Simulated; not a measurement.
Ta₁₆H₂O: geometry relaxation (part 1 of 3)

System: Ta₁₆H₂O (slab, 19 atoms in the cell).
Method: DFT PBE+D3(BJ), scalar-relativistic, plane waves, PAW, no spin polarisation.

The structure derives from an entry of the Crystallography Open Database. The input holds or restrains some coordinates. Forces given for the steps count only the free coordinates. It belongs to a series of runs on one base structure; here: H2O put at a top Ta site. Figures and captions count atoms from 1; the log counts them from 0 in places.

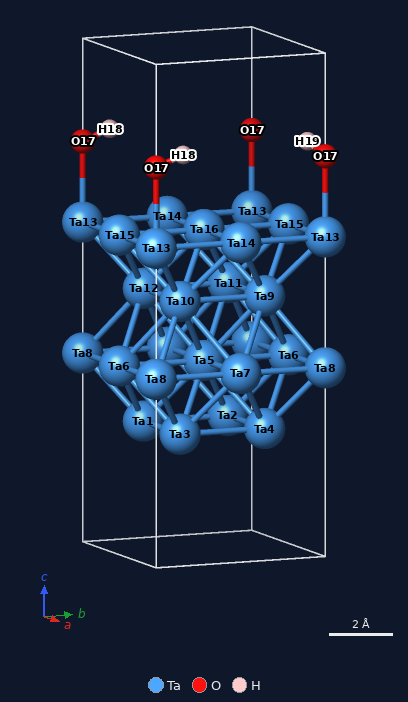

**Figure 1.** The starting structure (ball-and-stick view of the cell of the calculation, with the vacuum cut short, seen slightly off an axis; atoms are numbered from 1 in the order of the input). An atom can appear more than once, as a periodic image.

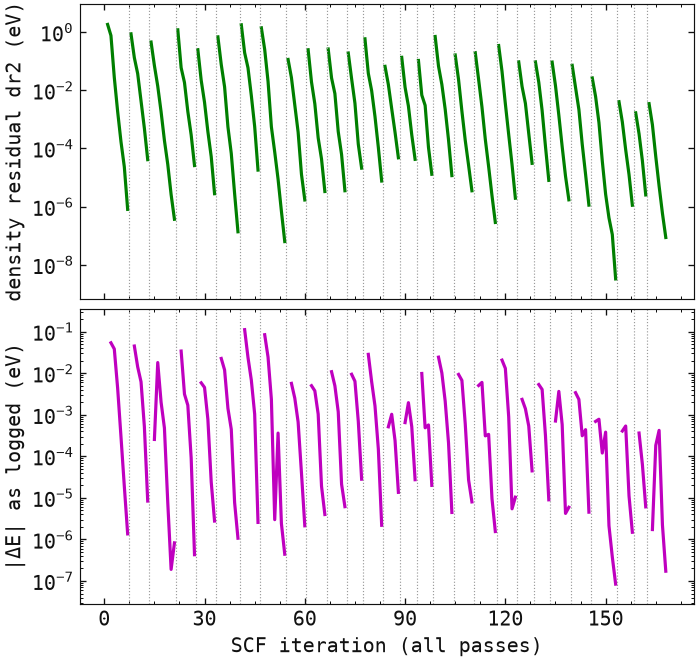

**Figure 2.** Convergence of the self-consistent field: density residual dr2 and size of the energy change against the SCF iteration. The dotted lines part the SCF passes of the relaxation: geometry steps, rejected trials and re-solves on a re-selected basis. The 28 passes take 4 to 8 iterations each, 168 in all.

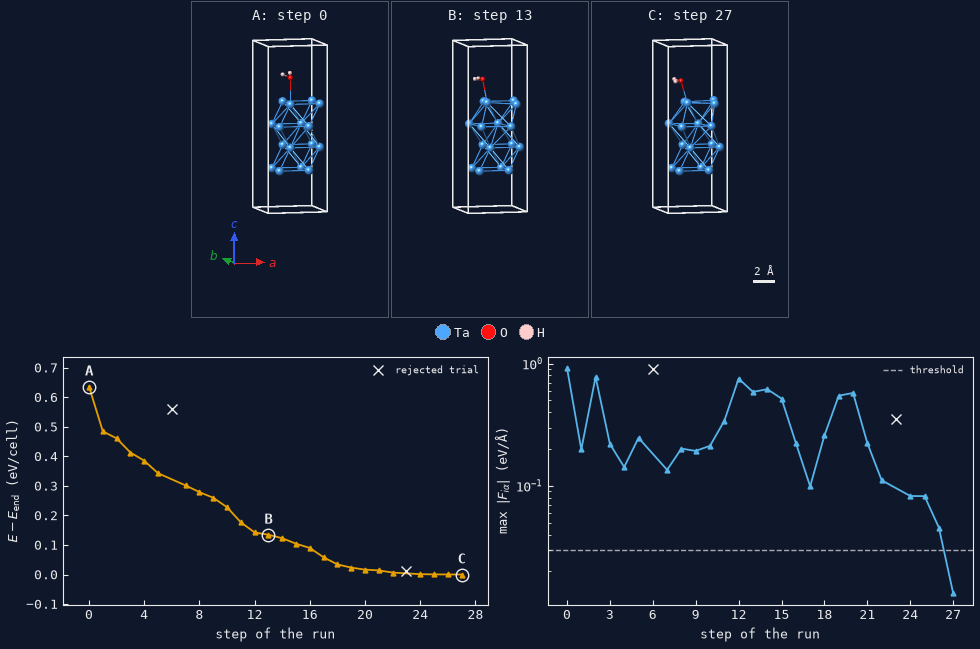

**Figure 3.** Frames of the restrained relaxation (ball-and-stick view of the cell of the calculation, with the vacuum cut short (origin shifted), seen slightly off an axis) above the curves, on which the letters mark them (the first geometry is step 0 here and step 1 in the log).

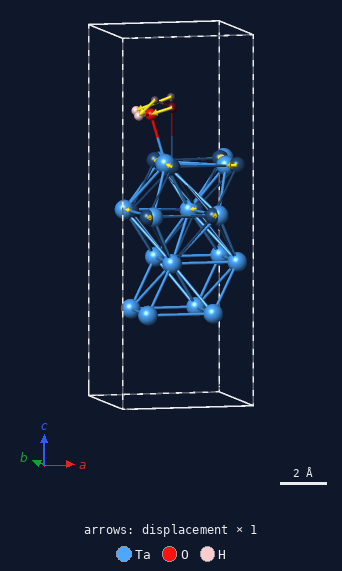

**Figure 4.** Start (faint) and end (solid) with the displacements as yellow arrows, at true length (ball-and-stick view of the cell of the calculation, with the vacuum cut short (origin shifted), seen slightly off an axis). The largest move is that of H18, 1.65 Å. By element the largest moves are H 1.65 Å, O 0.97 Å, Ta 0.56 Å. The cell doesn't change. Distances before and after: Ta14–Ta15 4.182 → 3.529 Å, Ta13–Ta16 4.182 → 3.590 Å, Ta9–Ta15 2.915 → 3.436 Å, Ta12–Ta16 2.915 → 3.418 Å. Among the angles that change: Ta13–O17–H19 113.3° → 101.4°, Ta13–O17–H18 113.3° → 104.2°. The energy falls by 0.636 eV per cell of the calculation in 27 geometry steps. Largest force component: 0.92 eV/Å at the start, 0.013 eV/Å at the end. The line search rejected the trial steps at points 6, 23 (counted from 0) and went back. (Atoms are counted from 1 in the order of the input.)

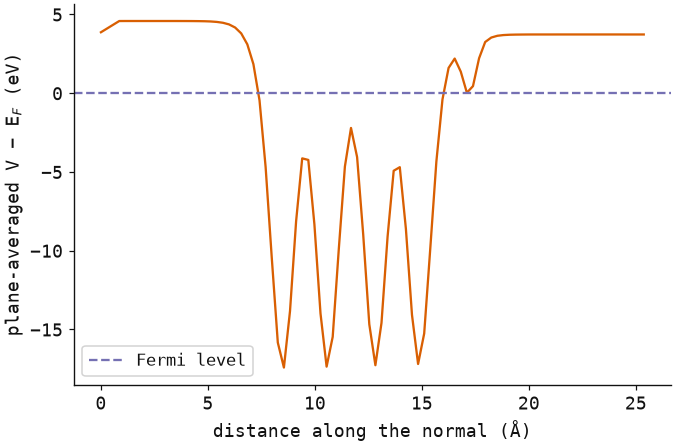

**Figure 5.** Plane average of the electrostatic potential energy of an electron across the cell, from the Fermi level. The vacuum level lies 3.73 eV above the Fermi level on the upper side and 4.58 eV on the lower.

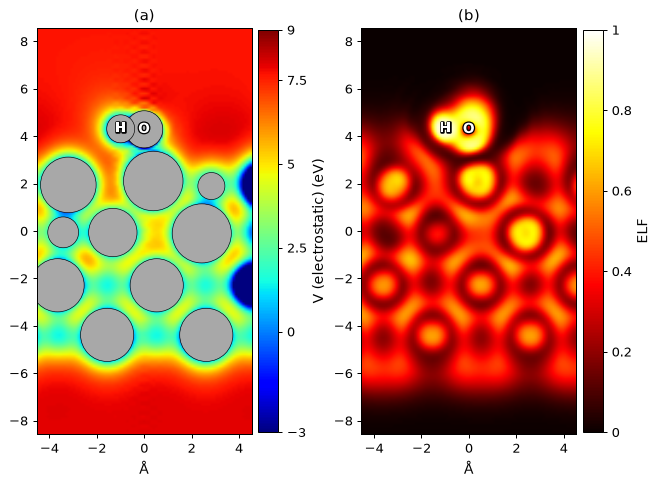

**Figure 6.** (a) electrostatic potential (local pseudopotential plus Hartree) felt by an electron; (b) electron localisation function on the (11̄0) plane of the calculation cell, a cut from vacuum to vacuum. Grey discs, where drawn, cover atomic cores. In a PAW calculation such maps are meaningful between the atoms, not at the nuclei.

These pictures come from the run below.

## Input file
```yaml
crystal:
  lattice:
    - [5.9136804077, 0.0, 0.0]
    - [0.0, 5.9136804077, 0.0]
    - [0.0, 0.0, 25.652405277]
  atoms:
    - { symbol: Ta, position: [0.25, 0.25, 0.3313529437] }
    - { symbol: Ta, position: [0.25, 0.75, 0.3313529437] }
    - { symbol: Ta, position: [0.75, 0.25, 0.3313529437] }
    - { symbol: Ta, position: [0.75, 0.75, 0.3313529437] }
    - { symbol: Ta, position: [0.5, 0.5, 0.4128580398] }
    - { symbol: Ta, position: [0.5, 0.0, 0.4128580398] }
    - { symbol: Ta, position: [0.0, 0.5, 0.4128580398] }
    - { symbol: Ta, position: [0.0, 0.0, 0.4128580398] }
    - { symbol: Ta, position: [0.75, 0.75, 0.4993627629] }
    - { symbol: Ta, position: [0.75, 0.25, 0.4993627629] }
    - { symbol: Ta, position: [0.25, 0.75, 0.4993627629] }
    - { symbol: Ta, position: [0.25, 0.25, 0.4993627629] }
    - { symbol: Ta, position: [0.0, 0.0, 0.5785408992] }
    - { symbol: Ta, position: [0.0, 0.5, 0.5785408992] }
    - { symbol: Ta, position: [0.5, 0.0, 0.5785408992] }
    - { symbol: Ta, position: [0.5, 0.5, 0.5785408992] }
    - { symbol: O, position: [0.0, 0.0, 0.6806755713] }
    - { symbol: H, position: [0.0304885052, 0.1462091398, 0.695488997] }
    - { symbol: H, position: [-0.1428576977, -0.0435699407, 0.695488997] }
basis:
  ecutwfc: 420
kpoints:
  mp_grid: { grid: [5, 5, 1] }
hamiltonian:
  xc: pbe
  dispersion: d3bj
scf:
  occupations: { method: gaussian, width: 0.1 }
output:
  forces: true
  eigenvalues: true
  write_density: true
  write_potential: true
  elf: true
  volumetric_format: npy
relax:
  adjacent_minimum: "off"
  f_tol: 0.03
  max_steps: 70
  constraints: [{ sites: [0, 1, 2, 3, 4, 5, 6, 7] }]
efield:
  axis: 3
  dipole_correction: true
  ramp_width: 0.04
```

Launch command:
```bash
dft run input.yaml --threads 4 --pin off --max-ram 10240MiB --backend cpu --events-out ev --progress --plain --runs-dir out
```

## Log
```
Engine: dft, x86_64-unknown-linux-gnu
Pseudopotentials: kind: paw
Pseudopotential: Ta, paw, valence charge 13, recommended cutoff 420 eV (normal), Ta.paw
Pseudopotential: O, paw, valence charge 6, recommended cutoff 420 eV (normal), O.paw
Pseudopotential: H, paw, valence charge 1, recommended cutoff 420 eV (normal), H.paw
Functional definition: PBE
  parameter kappa = 0.804
  parameter beta = 0.06672455060314922
  exchange = pbe_x(kappa = kappa, mu = beta*pi^2/3)
  correlation = pbe_c(beta = beta)
Crystal: 19 atoms, lattice volume = 897.106 Å³
Basis set: ecut = 420 eV, 17393 PW (Γ), exchange–correlation on 80×80×360 points (8 copies of the dense FFT grid, shifted against one another)
Bands: 130, of which v1, the nominal top of the filled ones, is band 108 counted from 1 (107 counted from 0)
Symmetry: 1 space group operations
Space group: P1 (ITA 1), of the structure as read, at distance tolerance 9.6e-5 Å
k-points: 13 of 25 (time reversal used)
Non-local potential: Ta, projectors of the file, l = 0: 3, l = 1: 2, l = 2: 2, l = 3: 1
Non-local potential: O, projectors of the file, l = 0: 2, l = 1: 2, l = 2: 1
Non-local potential: H, projectors of the file, l = 0: 2, l = 1: 1
PAW form: soft (Blöchl's): semilocal exchange-correlation on the pseudo side does not see the compensation charge
PAW one-centre angular grid: Ta, 590 points (default); XC on 64 Gauss nodes
PAW one-centre angular grid: O, 110 points (default); XC on 64 Gauss nodes
PAW one-centre angular grid: H, 110 points (default); XC on 64 Gauss nodes
Initial density: superposition of atomic densities (neutral atoms: chi_scale 0, normalization atom), corrected by the library's trained network
Initial wavefunctions: pseudopotential atomic-orbital guess
Functional: x = pbe(κ = 0.804, μ = 0.2195149727645171), c = pbe(β = 0.06672455060314922)
SCF iter   1: F=—  HF=-159509.085029 eV  |F-HF|=—  |Δ(HF+E_count)|=         —  Δρ=5.72e-3  dr2=1.84e0  ethr=1.77e-3  p=0.226 e·Å  D=4.55e-2 V/Å  ΔV_dip=-1.17 eV  dr2_dipole=1.00e-1  V_vac-E_F(+/−)=2.99/4.16 eV  ⟨swp⟩=9.5  Hψ=7577  notcnv=0
efield: sawtooth ramp at fractional position 0.9934 (placed from the atoms, in the widest stretch of the axis that holds none; the zero of the levels goes with the place), width 0.0400; the density the first Hamiltonian is built on has a dipole p = 0.226 e·Å; the dipole correction subtracts the counter field D = 4.55e-2 V/Å, which shifts the + side's vacuum level by -1.17 eV against the − side's; the planar-averaged density in the ramp window peaks in size at 4.0e-5 e/Å³
preconditioner: auto → LDOS  [metal: Δε(μ)=0.057 eV  Ē_g=3.695 eV  σ=0.100 eV  W_gap=0.30  n_scr=140 (ndim 8)  ℏωp=11.5 eV  f_vac=0.559  D(μ)=15.45/eV (n_scr^D=86)  β→1.0]
SCF iter   2: F=—  HF=-159509.031051 eV  |F-HF|=—  |Δ(HF+E_count)|=   5.40e-2  Δρ=2.88e-3  dr2=7.64e-1  ethr=8.51e-4  p=0.231 e·Å  D=4.67e-2 V/Å  ΔV_dip=-1.20 eV  dr2_dipole=1.15e-2  V_vac-E_F(+/−)=3.45/4.65 eV  ⟨swp⟩=3.0  Hψ=2505  notcnv=0  defer=115
SCF iter   3: F=—  HF=-159508.992524 eV  |F-HF|=—  |Δ(HF+E_count)|=   3.85e-2  Δρ=8.66e-4  dr2=2.78e-2  ethr=3.54e-4  p=0.276 e·Å  D=5.57e-2 V/Å  ΔV_dip=-1.43 eV  dr2_dipole=6.08e-4  V_vac-E_F(+/−)=3.07/4.50 eV  ⟨swp⟩=2.0  Hψ=2417  notcnv=0  defer=78
SCF iter   4: F=—  HF=-159508.988137 eV  |F-HF|=—  |Δ(HF+E_count)|=   4.39e-3  Δρ=3.31e-4  dr2=1.88e-3  ethr=1.29e-5  p=0.270 e·Å  D=5.45e-2 V/Å  ΔV_dip=-1.40 eV  dr2_dipole=3.38e-5  V_vac-E_F(+/−)=3.14/4.54 eV  ⟨swp⟩=3.2  Hψ=3081  notcnv=0  defer=52
SCF iter   5: F=—  HF=-159508.987839 eV  |F-HF|=—  |Δ(HF+E_count)|=   2.98e-4  Δρ=1.07e-4  dr2=1.72e-4  ethr=8.72e-7  p=0.274 e·Å  D=5.53e-2 V/Å  ΔV_dip=-1.42 eV  dr2_dipole=4.14e-8  V_vac-E_F(+/−)=3.12/4.54 eV  ⟨swp⟩=2.2  Hψ=2301  notcnv=0  defer=52
SCF iter   6: F=—  HF=-159508.987858 eV  |F-HF|=—  |Δ(HF+E_count)|=   1.90e-5  Δρ=5.99e-5  dr2=2.34e-5  ethr=7.95e-8  p=0.275 e·Å  D=5.55e-2 V/Å  ΔV_dip=-1.42 eV  dr2_dipole=4.37e-9  V_vac-E_F(+/−)=3.12/4.54 eV  ⟨swp⟩=3.0  Hψ=2589  notcnv=0  defer=58
SCF iter   7: F=-159508.987858 eV  HF=-159508.987857 eV  |F-HF|=1.24e-6  |Δ(HF+E_count)|=   1.36e-6  Δρ=1.30e-5  dr2=8.08e-7  ethr=1.04e-8  p=0.275 e·Å  D=5.54e-2 V/Å  ΔV_dip=-1.42 eV  dr2_dipole=1.38e-9  V_vac-E_F(+/−)=3.12/4.54 eV  ⟨swp⟩=25.6  Hψ=19409  notcnv=0
SCF 1 converged in 7 iterations: F = -159508.987858 eV  dr2 = 8.08e-7
  greatest PAW one-centre occupation: 0.999 electrons in one spin orbital (limit 2), on the Ta atom at site 14 (counted from 0), in its partial waves of l = 0
relax step   1: F+E_penalty+E_count = -159508.98785776 eV  Δ(F+E_penalty+E_count) = +0.000e0 eV  max|allowed force component| = 9.241e-1 eV/Å  Δτ_max = 0.0000 Å  (7 SCF iters, dr2 threshold 2.25e-5 eV, accepted)
Initial density: handed on by an earlier stage of this run
Initial wavefunctions: those handed on with the density
iter 1 solved again at ethr=3.09e-4 eV; its pass at ethr=3.10e-3 eV (dr2=6.67e-1 eV) is discarded
SCF iter   1: F=—  HF=-159509.205506 eV  |F-HF|=—  |Δ(HF+E_count)|=         —  Δρ=6.33e-3  dr2=8.75e-1  ethr=3.09e-4  p=0.275 e·Å  D=5.54e-2 V/Å  ΔV_dip=-1.42 eV  dr2_dipole=1.38e-1  V_vac-E_F(+/−)=3.15/4.57 eV  ⟨swp⟩=1.6  Hψ=5788  notcnv=0  defer=116
efield: sawtooth ramp at fractional position 0.9934 (handed on by an earlier solve), width 0.0400; the density the first Hamiltonian is built on has a dipole p = 0.275 e·Å; the dipole correction subtracts the counter field D = 5.54e-2 V/Å, which shifts the + side's vacuum level by -1.42 eV against the − side's; the planar-averaged density in the ramp window peaks in size at 5.7e-6 e/Å³
eigensolver tolerance schedule calibrated: the retry pair's looser diagonalisation under-reported the residual by θ = 0.24 (0.24/decade); ethr = c·dr2/N_el runs at the constant in force after the calibration composes with the one it found (an armed cap, an earlier calibration), c = 1.8e-2
preconditioner: auto → LDOS  [metal: Δε(μ)=0.067 eV  Ē_g=3.693 eV  σ=0.100 eV  W_gap=0.36  n_scr=140 (ndim 8)  ℏωp=11.5 eV  f_vac=0.559  D(μ)=16.66/eV (n_scr^D=102)  β→1.0]
SCF iter   2: F=—  HF=-159509.160308 eV  |F-HF|=—  |Δ(HF+E_count)|=   4.52e-2  Δρ=3.19e-3  dr2=1.32e-1  ethr=7.19e-5  p=0.258 e·Å  D=5.20e-2 V/Å  ΔV_dip=-1.33 eV  dr2_dipole=7.59e-3  V_vac-E_F(+/−)=3.19/4.53 eV  ⟨swp⟩=3.0  Hψ=3676  notcnv=0  defer=116
SCF iter   3: F=—  HF=-159509.146081 eV  |F-HF|=—  |Δ(HF+E_count)|=   1.42e-2  Δρ=1.98e-3  dr2=3.74e-2  ethr=1.09e-5  p=0.272 e·Å  D=5.48e-2 V/Å  ΔV_dip=-1.41 eV  dr2_dipole=3.24e-3  V_vac-E_F(+/−)=3.13/4.54 eV  ⟨swp⟩=3.2  Hψ=3991  notcnv=0  defer=117
SCF iter   4: F=—  HF=-159509.139874 eV  |F-HF|=—  |Δ(HF+E_count)|=   6.21e-3  Δρ=5.39e-4  dr2=4.31e-3  ethr=3.07e-6  p=0.261 e·Å  D=5.26e-2 V/Å  ΔV_dip=-1.35 eV  dr2_dipole=5.05e-5  V_vac-E_F(+/−)=3.18/4.53 eV  ⟨swp⟩=3.0  Hψ=2929  notcnv=0  defer=117
SCF iter   5: F=—  HF=-159509.139354 eV  |F-HF|=—  |Δ(HF+E_count)|=   5.20e-4  Δρ=1.83e-4  dr2=4.98e-4  ethr=3.54e-7  p=0.262 e·Å  D=5.29e-2 V/Å  ΔV_dip=-1.36 eV  dr2_dipole=3.41e-5  V_vac-E_F(+/−)=3.18/4.53 eV  ⟨swp⟩=3.0  Hψ=3138  notcnv=0  defer=117
SCF iter   6: F=-159509.139338 eV  HF=-159509.139362 eV  |F-HF|=2.38e-5  |Δ(HF+E_count)|=   8.39e-6  Δρ=5.23e-5  dr2=4.13e-5  ethr=4.39e-9  p=0.262 e·Å  D=5.28e-2 V/Å  ΔV_dip=-1.35 eV  dr2_dipole=2.70e-6  V_vac-E_F(+/−)=3.18/4.53 eV  ⟨swp⟩=25.2  Hψ=19498  notcnv=0
SCF 2 converged in 6 iterations: F = -159509.139338 eV  dr2 = 4.13e-5
  greatest PAW one-centre occupation: 0.999 electrons in one spin orbital (limit 2), on the Ta atom at site 13 (counted from 0), in its partial waves of l = 0
relax step   2: F+E_penalty+E_count = -159509.13933814 eV  Δ(F+E_penalty+E_count) = -1.515e-1 eV  max|allowed force component| = 1.985e-1 eV/Å  Δτ_max = 0.1954 Å  (6 SCF iters, dr2 threshold 5.34e-5 eV, accepted)
[... from here on the SCF iterations and repeated set-up lines of each step are left out, up to the last step ...]
SCF 3 converged in 8 iterations: F = -159509.163160 eV  dr2 = 3.69e-7
```

Cost: the PBE+D3(BJ) relaxation behind this (19 atoms in its input) needed 22 min of wall time on 4 threads of Intel Xeon Platinum 8259CL (Skylake/Cascade Lake), with a peak memory of 3 GiB. The host was shared, so the time is rough. The program was a development build.
